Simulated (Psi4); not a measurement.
# wB97X-V/aug-cc-pVDZ run of C3H4 (cyclopropene)

What is the vertical electron affinity of C3H4 (cyclopropene) at wB97X-V/aug-cc-pVDZ? 

The results are computed with Psi4 1.11.

**What was measured.**

From NIST CCCBDB, for the gas: dipole moment 0.45 D.

The runs below are set against these values where they give the same quantity.

## Step 1: The structure to begin with

The species is C3H4 (7 atoms), meant as a singlet with charge 0. As SMILES, `C1=CC1`. The shape is that of a PBE0-D4/def2-TZVP optimisation.

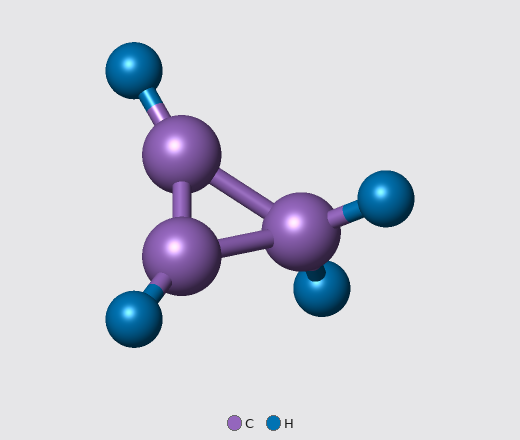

Viewed from a chosen angle; carbon purple, hydrogen blue.

## Step 2: A single-point energy at wB97X-V/aug-cc-pVDZ

Input file c3h4.in:

```
memory 2.2 GB

molecule molecule1 {
  0 1
  C     -0.752090    -0.248530    -0.376670
  C      0.214970     0.558440    -0.641260
  C      0.341100    -0.196810     0.646440
  H     -1.695090    -0.691520    -0.647080
  H      0.670660     1.282600    -1.294370
  H      0.170440     0.318020     1.592540
  H      1.050010    -1.022200     0.720390
  symmetry c1
}

set globals {
  basis aug-cc-pVDZ
  reference rks
  puream true
  e_convergence 1e-09
  d_convergence 1e-08
  scf_type pk
  dft_radial_points 99
  dft_spherical_points 590
}

e_tot, wfn = energy('wb97x-v', return_wfn=True)
```

Launch:

```console
$ psi4 -n 1 c3h4.in c3h4.out
```

c3h4.out:

```text
[...]
  Running in c1 symmetry.
[...]
  Nuclear repulsion =   64.112493711741223
[...]
  Multiplicity = 1
[...]
  Nalpha       = 11
  Nbeta        = 11
[...]
    Number of basis functions: 105
[...]
   @RKS iter   1:  -116.44310785914112   -4.17827e-01   4.98792e-03 ADIIS/DIIS
[...]
   @RKS iter  10:  -116.59583594837405   -3.02691e-12   4.35187e-09 DIIS
[...]
    Orbital Energies [Eh]
    ---------------------
    Doubly Occupied:
       1A    -10.298345     2A    -10.297092     3A    -10.292367
       4A     -1.010372     5A     -0.725401     6A     -0.685607
       7A     -0.617197     8A     -0.548438     9A     -0.453591
      10A     -0.398644    11A     -0.351925
[...]
  @RKS Final Energy:  -116.59583594837405
   => Energetics <=
    Nuclear Repulsion Energy =             64.1124937117412230
    One-Electron Energy =                -282.0542377676127899
    Two-Electron Energy =                 113.3610359139086654
    DFT Exchange-Correlation Energy =     -12.1027173036080242
    Empirical Dispersion Energy =           0.0000000000000000
    VV10 Nonlocal Energy =                  0.0875894971968683
    Total Energy =                       -116.5958359483740452
[...]
 Multipole Moments:
 ------------------------------------------------------------------------------------
     Multipole            Electronic (a.u.)      Nuclear  (a.u.)        Total (a.u.)
 ------------------------------------------------------------------------------------
 L = 1.  Multiply by 2.5417464519 to convert [e a0] to [Debye]
 Dipole X            :         -0.4735250            0.3856001           -0.0879249
 Dipole Y            :          0.2732165           -0.2224843            0.0507322
 Dipole Z            :         -0.8973936            0.7307669           -0.1666267
 Magnitude           :                                                    0.1951128
[...]
```

Wall time 2.6 min (1 thread of Intel Xeon Platinum 8259CL at 2.50GHz (Skylake/Cascade Lake), shared host); peak memory 1.2 GiB.

## Step 3: The doublet anion, same level

Input file job.dat:

```
memory 2.2 GB

molecule {
  -1 2
  C     -0.752090    -0.248530    -0.376670
  C      0.214970     0.558440    -0.641260
  C      0.341100    -0.196810     0.646440
  H     -1.695090    -0.691520    -0.647080
  H      0.670660     1.282600    -1.294370
  H      0.170440     0.318020     1.592540
  H      1.050010    -1.022200     0.720390
  units angstrom
  symmetry c1
  no_reorient
  no_com
}

set globals {
  reference uks
  puream true
  e_convergence 1e-09
  d_convergence 1e-08
  scf_type pk
  dft_radial_points 99
  dft_spherical_points 590
  maxiter 100
}

energy("wb97x-v/aug-cc-pVDZ")
```

Launch:

```console
$ psi4 -i job.dat -o job.out -n 1
```

job.out:

```text
[...]
  Running in c1 symmetry.
[...]
  Nuclear repulsion =   64.112493711741237
[...]
  Multiplicity = 2
[...]
  Nalpha       = 12
  Nbeta        = 11
[...]
    Number of basis functions: 105
[...]
   @UKS iter   1:  -116.13003447958849   -1.04753e-01   7.56261e-03 ADIIS/DIIS
[...]
   @UKS iter  19:  -116.52368191385692    2.26265e-10   9.84951e-09 DIIS
[...]
   @S^2 Observed:                7.522728831E-01
[...]
    Orbital Energies [Eh]
    ---------------------
    Alpha Occupied:
       1A    -10.089821     2A    -10.058248     3A    -10.057067
       4A     -0.786641     5A     -0.518009     6A     -0.465449
       7A     -0.398364     8A     -0.347651     9A     -0.232468
      10A     -0.184446    11A     -0.146637    12A      0.069545
    Alpha Virtual:
      13A      0.150010    14A      0.154213    15A      0.159398
      16A      0.164798    17A      0.232102    18A      0.233214
      19A      0.260582    20A      0.268974    21A      0.282749
      22A      0.289011    23A      0.293145    24A      0.312518
      25A      0.317015    26A      0.318885    27A      0.376714
[...]
  @UKS Final Energy:  -116.52368191385692
   => Energetics <=
    Nuclear Repulsion Energy =             64.1124937117412372
    One-Electron Energy =                -286.8126385608417195
    Two-Electron Energy =                 118.2582909699082450
    DFT Exchange-Correlation Energy =     -12.1714821271673959
    Empirical Dispersion Energy =           0.0000000000000000
    VV10 Nonlocal Energy =                  0.0896540925026988
    Total Energy =                       -116.5236819138569189
  UHF NO Occupations:
  HONO-2 :   10  A 1.9997692
  HONO-1 :   11  A 1.9992560
[...]
 Multipole Moments:
 ------------------------------------------------------------------------------------
     Multipole            Electronic (a.u.)      Nuclear  (a.u.)        Total (a.u.)
 ------------------------------------------------------------------------------------
 L = 1.  Multiply by 2.5417464519 to convert [e a0] to [Debye]
 Dipole X            :          2.1371104           -1.8521206            0.2849899
 Dipole Y            :         -1.2330367            1.0686401           -0.1643966
 Dipole Z            :          4.0502379           -3.5100907            0.5401472
 Magnitude           :                                                    0.6324591
[...]
```

It took 5.1 min on 1 thread of Intel Xeon Platinum 8259CL at 2.50GHz (Skylake/Cascade Lake), shared host; peak memory 1.2 GiB.

## Step 4: Results

Level: wB97X-V/aug-cc-pVDZ.

| quantity | value |
| --- | --- |
| singlet C3H4: total energy | -116.59584 Eh |
| singlet C3H4: dipole moment | 0.50 D |
| singlet C3H4: HOMO energy | -9.58 eV |
| singlet C3H4: LUMO energy | 1.09 eV |
| singlet C3H4: HOMO–LUMO gap | 10.67 eV |
| doublet anion: total energy | -116.52368 Eh |
| doublet anion: HOMO energy (highest over α and β) | 1.89 eV |
| doublet anion: LUMO energy (lowest over α and β) | 4.08 eV |
| doublet anion: ⟨S²⟩ | 0.752 |
| vertical electron affinity (to the doublet anion) | -1.963 eV |

**Reading.** The anion lies 1.96 eV (45 kcal/mol) above the neutral: the electron isn't bound at this level, and such a value depends on the basis. At wB97X-V/aug-cc-pVDZ: Experiment gives 0.45 D for the dipole moment (NIST CCCBDB), so the computed value is 0.05 D (10 %) too high. With no_com the log's rotational constants are taken about the origin, not the centre of mass, so they aren't the molecule's. The HOMO (doublet anion) lies at positive energy, 1.89 eV, from the functional's self-interaction, a short basis or an electron that isn't bound; only total energies against the neutral tell.
